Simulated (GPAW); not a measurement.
# BN: how losses change with momentum transfer

BN (space group P6₃/mmc, No. 194), a = 2.498 Å and c = 6.636 Å. GPAW computed the loss function with PBE in the random-phase approximation, with local fields, on 18 × 18 × 6 k-points and with Lorentzian lines of 0.40 eV full width. Each curve belongs to one momentum that the fast electron hands over, and is widened by a Gaussian of 0.8 eV, much as a spectrometer would do.

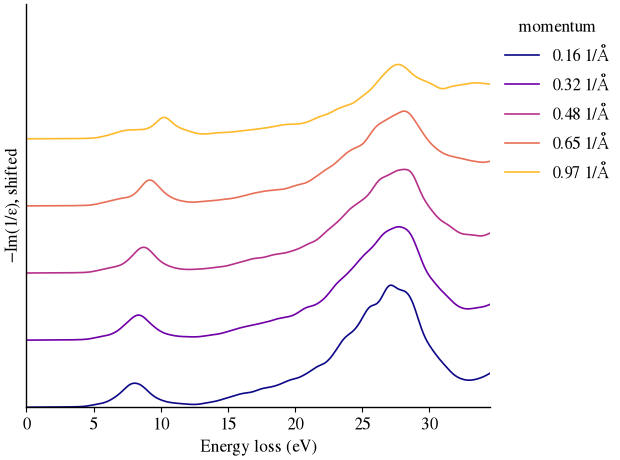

| momentum (1/Å) | highest point (eV) | its height |
| --- | --- | --- |
| 0.16 | 27.2 | 2.51 |
| 0.32 | 27.7 | 2.34 |
| 0.48 | 28.2 | 2.13 |
| 0.65 | 28.2 | 1.95 |
| 0.97 | 27.7 | 1.53 |

All momenta lie at a right angle to the main axis.

The run also holds a curve at 1.13 1/Å, not shown here. Small ripples in the curves can come from the mesh. PBE's too small a gap and the missing excitons shift and reshape the losses near the onset.

Measured cost of this study's runs, whether or not they are used above (GPAW, PBE, BN, 4 atoms, cutoff 500 eV), all on 1 thread of Arm Neoverse V1, shared host:

| run | k-mesh | local-field cutoff | wall time |
| --- | --- | --- | --- |
| SCF | 12×12×4 | – | 16 s |
| states at fixed density | 18×18×6 | – | 3.2 min |
| loss spectrum | 18×18×6 | 60 eV | 3.9 min |

Each time is that of one step. Some steps read the files of earlier runs, which need not all be listed here.
